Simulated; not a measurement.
Geometry relaxation of Hf₂CuSb₃ (part 1 of 2)

The run: geometry relaxation of Hf₂CuSb₃ (P-4m2, 6 atoms in the cell). Method and program: DFT PBEsol, scalar-relativistic, plane waves, PAW, no spin polarisation.

The structure derives from an entry of the Crystallography Open Database. It belongs to a series of runs on one base structure; here: volume × 1.03, shape and atoms relaxed.

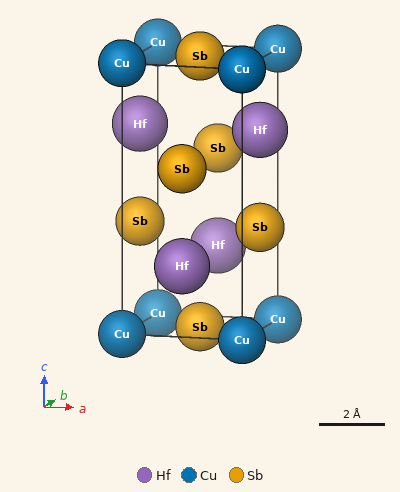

Fig. 1: The starting structure (spheres-only view of the cell of the calculation, seen slightly off an axis). An atom can appear more than once, as a periodic image.

Input file:
```yaml
crystal:
  lattice:
    - [3.8990922976, 0.0, 0.0]
    - [0.0, 3.8990922976, 0.0]
    - [0.0, 0.0, 8.55758179]
  atoms:
    - { symbol: Hf, position: [0.0, 0.5, 0.7384598375] }
    - { symbol: Hf, position: [0.5, 0.0, 0.2615401625] }
    - { symbol: Cu, position: [0.0, 0.0, 0.0] }
    - { symbol: Sb, position: [0.5, 0.5, 0.0] }
    - { symbol: Sb, position: [0.0, 0.5, 0.3783559703] }
    - { symbol: Sb, position: [0.5, 0.0, 0.6216440297] }
basis:
  ecutwfc: 420
kpoints:
  mp_grid: { grid: [10, 10, 4] }
hamiltonian:
  xc: pbesol
scf:
  occupations: { method: gaussian, width: 0.1 }
output:
  forces: true
  stress: true
  eigenvalues: true
relax:
  adjacent_minimum: "off"
  f_tol: 0.01
  max_steps: 30
  cell: { stress_tol: 0.1, fix: [volume] }
```

Hardware: 1 thread of Arm Neoverse V1, 24 GiB of memory available, shared host.

Launched with:
```bash
dft run input.yaml --threads 1 --pin off --max-ram 2560MiB --backend cpu --events-out ev --progress --plain --runs-dir out
```

Output:
```
Engine: dft, aarch64-unknown-linux-gnu
Pseudopotentials: kind: paw
Pseudopotential: Hf, paw, valence charge 26, recommended cutoff 420 eV (normal), Hf.paw
Pseudopotential: Cu, paw, valence charge 19, recommended cutoff 420 eV (normal), Cu.paw
Pseudopotential: Sb, paw, valence charge 15, recommended cutoff 420 eV (normal), Sb.paw
Functional definition: PBEsol
  exchange = pbesol_x
  correlation = pbesol_c
Crystal: 6 atoms, lattice volume = 130.100 Å³
Basis set: ecut = 420 eV, 2581 PW (Γ), exchange–correlation on 54×54×120 points (8 copies of the dense FFT grid, shifted against one another)
Bands: 70, of which v1, the nominal top of the filled ones, is band 58 counted from 1 (57 counted from 0)
Symmetry: 8 space group operations
Space group: P-4m2 (ITA 115), of the structure as read, at distance tolerance 5.1e-5 Å
k-points: 63 of 400 (time reversal used)
Non-local potential: Hf, projectors of the file, l = 0: 3, l = 1: 2, l = 2: 2, l = 3: 3
Non-local potential: Cu, projectors of the file, l = 0: 3, l = 1: 2, l = 2: 3, l = 3: 1
Non-local potential: Sb, projectors of the file, l = 0: 2, l = 1: 2, l = 2: 2, l = 3: 2
PAW form: soft (Blöchl's): semilocal exchange-correlation on the pseudo side does not see the compensation charge
PAW frozen core: Hf, regenerated for the run's functional, and the local potential with it (the file was generated under x = pbe(κ = 0.804, μ = 0.2195149727645171), c = pbe(β = 0.06672455060314922))
PAW frozen core: Cu, regenerated for the run's functional, and the local potential with it (the file was generated under x = pbe(κ = 0.804, μ = 0.2195149727645171), c = pbe(β = 0.06672455060314922))
PAW frozen core: Sb, regenerated for the run's functional, and the local potential with it (the file was generated under x = pbe(κ = 0.804, μ = 0.2195149727645171), c = pbe(β = 0.06672455060314922))
PAW one-centre angular grid: Hf, 590 points (default); XC on 64 Gauss nodes
PAW one-centre angular grid: Cu, 590 points (default); XC on 64 Gauss nodes
PAW one-centre angular grid: Sb, 590 points (default); XC on 64 Gauss nodes
Initial density: superposition of atomic densities (neutral atoms: chi_scale 0, normalization atom), corrected by the library's trained network
Initial wavefunctions: pseudopotential atomic-orbital guess
Functional: x = pbesol(κ = 0.804, μ = 0.12345679012345678), c = pbesol(β = 0.046)
SCF iter   1: F=—  HF=-57011.448617 eV  |F-HF|=—  |Δ(HF+E_count)|=         —  Δρ=7.62e-3  dr2=4.45e-2  ethr=1.77e-3  ⟨swp⟩=5.7  Hψ=15273  notcnv=0  defer=42
preconditioner: auto → Kerker (q_TF=auto, 2.677 Å⁻¹)  [metal: Δε(μ)=0.002 eV  Ē_g=19.544 eV  σ=0.100 eV  W_gap=0.01  n_scr=38 (ndim 8)  ℏωp=33.2 eV  f_vac=0.000  D(μ)=4.05/eV (n_scr^D=30)]
SCF iter   2: F=—  HF=-57011.441445 eV  |F-HF|=—  |Δ(HF+E_count)|=   7.17e-3  Δρ=2.27e-3  dr2=7.46e-3  ethr=3.84e-5  ⟨swp⟩=2.0  Hψ=8643  notcnv=0  defer=59
SCF iter   3: F=—  HF=-57011.440834 eV  |F-HF|=—  |Δ(HF+E_count)|=   6.12e-4  Δρ=1.39e-3  dr2=3.18e-3  ethr=6.43e-6  ⟨swp⟩=1.3  Hψ=4207  notcnv=0  defer=59
SCF iter   4: F=—  HF=-57011.440460 eV  |F-HF|=—  |Δ(HF+E_count)|=   3.73e-4  Δρ=2.99e-4  dr2=2.96e-4  ethr=2.74e-6  ⟨swp⟩=2.0  Hψ=5007  notcnv=0  defer=59
SCF iter   5: F=—  HF=-57011.440443 eV  |F-HF|=—  |Δ(HF+E_count)|=   1.76e-5  Δρ=2.51e-4  dr2=1.06e-4  ethr=2.56e-7  ⟨swp⟩=2.2  Hψ=6278  notcnv=0  defer=59
SCF iter   6: F=—  HF=-57011.440409 eV  |F-HF|=—  |Δ(HF+E_count)|=   3.41e-5  Δρ=7.32e-5  dr2=1.25e-5  ethr=9.18e-8  ⟨swp⟩=2.0  Hψ=7568  notcnv=0  defer=59
SCF iter   7: F=—  HF=-57011.440390 eV  |F-HF|=—  |Δ(HF+E_count)|=   1.87e-5  Δρ=2.47e-5  dr2=1.18e-6  ethr=1.08e-8  ⟨swp⟩=2.0  Hψ=6142  notcnv=0  defer=59
SCF iter   8: F=—  HF=-57011.440390 eV  |F-HF|=—  |Δ(HF+E_count)|=   9.90e-8  Δρ=9.09e-6  dr2=1.35e-7  ethr=1.02e-9  ⟨swp⟩=2.0  Hψ=7824  notcnv=0  defer=59
SCF iter   9: F=-57011.440390 eV  HF=-57011.440390 eV  |F-HF|=1.00e-8  |Δ(HF+E_count)|=   7.09e-9  Δρ=2.49e-6  dr2=1.53e-8  ethr=8.62e-11  ⟨swp⟩=8.9  Hψ=17904  notcnv=0
SCF 1 converged in 9 iterations: F = -57011.440390 eV  dr2 = 1.53e-8
  greatest PAW one-centre occupation: 1.000 electrons in one spin orbital (limit 2), on the Cu atom at site 2 (counted from 0), in its partial waves of l = 0
relax step   1: F+E_penalty+E_count = -57011.44039013 eV  Δ(F+E_penalty+E_count) = +0.000e0 eV  max|allowed force component| = 5.063e-2 eV/Å  Δτ_max = 0.0000 Å  P = -2.961 GPa  Ω = 130.100 Å³  fix = [volume]  reactions: volume -2.961 GPa  (9 SCF iters, dr2 threshold 1.00e-7 eV, accepted)
Initial density: handed on by an earlier stage of this run
Initial wavefunctions: those handed on with the density
iter 1 solved again at ethr=3.62e-6 eV; its pass at ethr=3.10e-3 eV (dr2=4.20e-3 eV) is discarded
SCF iter   1: F=—  HF=-57011.441340 eV  |F-HF|=—  |Δ(HF+E_count)|=         —  Δρ=8.88e-4  dr2=4.28e-3  ethr=3.62e-6  ⟨swp⟩=2.0  Hψ=15504  notcnv=0
preconditioner: auto → Kerker (q_TF=auto, 2.677 Å⁻¹)  [metal: Δε(μ)=0.033 eV  Ē_g=19.586 eV  σ=0.100 eV  W_gap=0.18  n_scr=38 (ndim 8)  ℏωp=33.2 eV  f_vac=0.000  D(μ)=3.68/eV (n_scr^D=26)]
SCF iter   2: F=—  HF=-57011.441021 eV  |F-HF|=—  |Δ(HF+E_count)|=   3.19e-4  Δρ=5.37e-4  dr2=2.06e-3  ethr=3.62e-6  ⟨swp⟩=1.0  Hψ=4410  notcnv=0
SCF iter   3: F=—  HF=-57011.440762 eV  |F-HF|=—  |Δ(HF+E_count)|=   2.59e-4  Δρ=1.95e-4  dr2=1.74e-4  ethr=1.78e-6  ⟨swp⟩=2.0  Hψ=4746  notcnv=0
SCF iter   4: F=—  HF=-57011.440751 eV  |F-HF|=—  |Δ(HF+E_count)|=   1.08e-5  Δρ=1.66e-4  dr2=3.20e-5  ethr=1.50e-7  ⟨swp⟩=2.0  Hψ=5071  notcnv=0
SCF iter   5: F=—  HF=-57011.440743 eV  |F-HF|=—  |Δ(HF+E_count)|=   8.09e-6  Δρ=4.46e-5  dr2=5.21e-6  ethr=2.76e-8  ⟨swp⟩=2.1  Hψ=8034  notcnv=0
SCF iter   6: F=—  HF=-57011.440742 eV  |F-HF|=—  |Δ(HF+E_count)|=   7.41e-7  Δρ=1.24e-5  dr2=3.99e-7  ethr=4.49e-9  ⟨swp⟩=3.0  Hψ=8067  notcnv=0
SCF iter   7: F=—  HF=-57011.440742 eV  |F-HF|=—  |Δ(HF+E_count)|=   1.12e-8  Δρ=6.34e-6  dr2=5.74e-8  ethr=1.38e-10  ⟨swp⟩=5.0  Hψ=16641  notcnv=0
SCF iter   8: F=-57011.440742 eV  HF=-57011.440742 eV  |F-HF|=8.29e-9  |Δ(HF+E_count)|=   7.35e-8  Δρ=3.19e-6  dr2=1.25e-8  ethr=4.95e-11  ⟨swp⟩=4.0  Hψ=14282  notcnv=0
SCF 2 converged in 8 iterations: F = -57011.440742 eV  dr2 = 1.25e-8
relax step   2: F+E_penalty+E_count = -57011.44074200 eV  Δ(F+E_penalty+E_count) = -3.519e-4 eV  max|allowed force component| = 3.646e-2 eV/Å  Δτ_max = 0.0176 Å  P = -2.883 GPa  Ω = 130.100 Å³  energy of the carried Pulay correction = +2.605e-17 eV  fix = [volume]  reactions: volume -2.883 GPa  (8 SCF iters, dr2 threshold 1.60e-7 eV, accepted)
iter 1 solved again at ethr=1.02e-7 eV; its pass at ethr=3.10e-3 eV (dr2=1.18e-4 eV) is discarded
SCF iter   1: F=—  HF=-57011.441018 eV  |F-HF|=—  |Δ(HF+E_count)|=         —  Δρ=2.78e-4  dr2=1.20e-4  ethr=1.02e-7  ⟨swp⟩=2.5  Hψ=15144  notcnv=0
preconditioner: auto → Kerker (q_TF=auto, 2.677 Å⁻¹)  [metal: Δε(μ)=0.022 eV  Ē_g=19.587 eV  σ=0.100 eV  W_gap=0.12  n_scr=38 (ndim 8)  ℏωp=33.2 eV  f_vac=0.000  D(μ)=3.79/eV (n_scr^D=30)]
SCF iter   2: F=—  HF=-57011.441000 eV  |F-HF|=—  |Δ(HF+E_count)|=   1.79e-5  Δρ=1.69e-4  dr2=4.75e-5  ethr=1.02e-7  ⟨swp⟩=1.0  Hψ=4410  notcnv=0
SCF iter   3: F=—  HF=-57011.440975 eV  |F-HF|=—  |Δ(HF+E_count)|=   2.44e-5  Δρ=5.70e-5  dr2=5.13e-6  ethr=4.09e-8  ⟨swp⟩=2.2  Hψ=7005  notcnv=0
SCF iter   4: F=—  HF=-57011.440975 eV  |F-HF|=—  |Δ(HF+E_count)|=   7.18e-7  Δρ=2.32e-5  dr2=9.25e-7  ethr=4.42e-9  ⟨swp⟩=2.0  Hψ=7926  notcnv=0
SCF iter   5: F=—  HF=-57011.440974 eV  |F-HF|=—  |Δ(HF+E_count)|=   1.53e-7  Δρ=6.09e-6  dr2=2.01e-7  ethr=7.97e-10  ⟨swp⟩=2.0  Hψ=5066  notcnv=0
SCF iter   6: F=-57011.440974 eV  HF=-57011.440974 eV  |F-HF|=5.17e-8  |Δ(HF+E_count)|=   2.03e-8  Δρ=3.18e-6  dr2=4.33e-8  ethr=7.16e-11  ⟨swp⟩=4.0  Hψ=14782  notcnv=0
SCF 3 converged in 6 iterations: F = -57011.440974 eV  dr2 = 4.33e-8
relax step   3: F+E_penalty+E_count = -57011.44097430 eV  Δ(F+E_penalty+E_count) = -2.323e-4 eV  max|allowed force component| = 5.716e-3 eV/Å  Δτ_max = 0.0066 Å  P = -2.911 GPa  Ω = 130.100 Å³  energy of the carried Pulay correction = +1.303e-17 eV  fix = [volume]  reactions: volume -2.911 GPa  (6 SCF iters, dr2 threshold 8.31e-8 eV, accepted)
Initial wavefunctions: pseudopotential atomic-orbital guess (no wavefunctions were taken with the density)
iter 1 solved again at ethr=9.58e-8 eV; its pass at ethr=3.10e-3 eV (dr2=1.11e-4 eV) is discarded
SCF iter   1: F=—  HF=-57011.440981 eV  |F-HF|=—  |Δ(HF+E_count)|=         —  Δρ=6.36e-5  dr2=1.49e-7  ethr=9.58e-8  ⟨swp⟩=3.8  Hψ=27994  notcnv=0
preconditioner: auto → Kerker (q_TF=auto, 2.677 Å⁻¹)  [metal: Δε(μ)=0.021 eV  Ē_g=19.586 eV  σ=0.100 eV  W_gap=0.12  n_scr=38 (ndim 8)  ℏωp=33.2 eV  f_vac=0.000  D(μ)=3.78/eV (n_scr^D=30)]
SCF iter   2: F=—  HF=-57011.440968 eV  |F-HF|=—  |Δ(HF+E_count)|=   1.26e-5  Δρ=3.23e-5  dr2=5.06e-8  ethr=1.29e-10  ⟨swp⟩=2.3  Hψ=7913  notcnv=0
SCF iter   3: F=—  HF=-57011.440969 eV  |F-HF|=—  |Δ(HF+E_count)|=   7.01e-7  Δρ=4.97e-6  dr2=1.09e-8  ethr=4.36e-11  ⟨swp⟩=2.0  Hψ=5292  notcnv=0
SCF iter   4: F=—  HF=-57011.440969 eV  |F-HF|=—  |Δ(HF+E_count)|=   1.05e-8  Δρ=1.49e-6  dr2=4.13e-9  ethr=9.36e-12  ⟨swp⟩=2.2  Hψ=6525  notcnv=0
iter 5 did not close the SCF: its close was put off for the readings that it lacked (scf_convergence_deferred on its scf_iter line)
SCF iter   5: F=-57011.440969 eV  HF=-57011.440969 eV  |F-HF|=1.75e-10  |Δ(HF+E_count)|=  7.64e-10  Δρ=3.69e-7  dr2=2.01e-10  ethr=3.56e-12  ⟨swp⟩=2.0  Hψ=4837  notcnv=0
SCF iter   6: F=-57011.440969 eV  HF=-57011.440969 eV  |F-HF|=7.28e-11  |Δ(HF+E_count)|=  1.46e-11  Δρ=2.04e-7  dr2=4.56e-11  ethr=1.00e-12  ⟨swp⟩=3.0  Hψ=15994  notcnv=0
SCF 4 converged in 6 iterations: F = -57011.440969 eV  dr2 = 4.56e-11
relax step   4: F+E_penalty+E_count = -57011.44096915 eV  Δ(F+E_penalty+E_count) = +5.153e-6 eV  max|allowed force component| = 5.501e-3 eV/Å  Δτ_max = 0.0000 Å  P = -2.911 GPa  Ω = 130.100 Å³  fix = [volume]  reactions: volume -2.911 GPa  stress off target by 2.07e-3 GPa on what of the cell is left free  SCF on the basis re-selected at this cell (its energy is not comparable with the rows above)  (6 SCF iters)
```

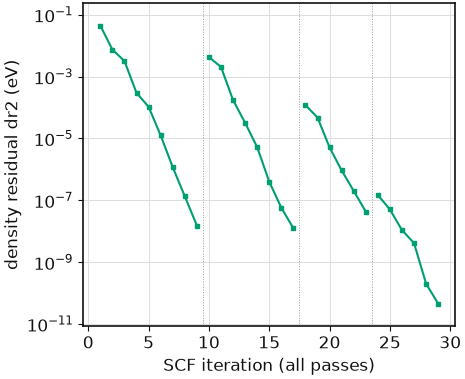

Fig. 2: Convergence of the self-consistent field: density residual dr2 against the SCF iteration. The dotted lines part the SCF passes of the relaxation: geometry steps, rejected trials and re-solves on a re-selected basis. The passes take 9, 8, 6 and 6 iterations.

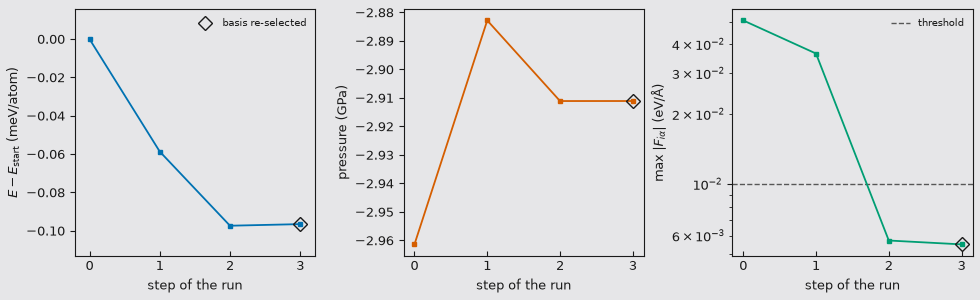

Fig. 3: Progress of the relaxation, step by step (the first geometry is step 0 here and step 1 in the log). The largest moves relative to the cell, 0.011 Å, are those of Sb5 and Sb6. Largest moves by element: Sb 0.011 Å, Hf 0.004 Å. Cu stays in place. The space group stays P-4m2 (No. 115). After 2 geometry steps the energy has fallen by 0.1 meV per atom. Largest force component: 0.051 eV/Å at the start, 0.0055 eV/Å at the end. The pressure goes from −2.96 to −2.91 GPa. A last SCF at the same geometry on a re-selected plane-wave basis shifts the energy by +0.0 meV per atom. (Atoms are counted from 1 in the order of the input.)

The PBEsol fixed-volume relaxation behind this (6 atoms in its input) needed 4.8 min of wall time on one thread of Arm Neoverse V1. The machine was shared with other jobs. The program was a development build.
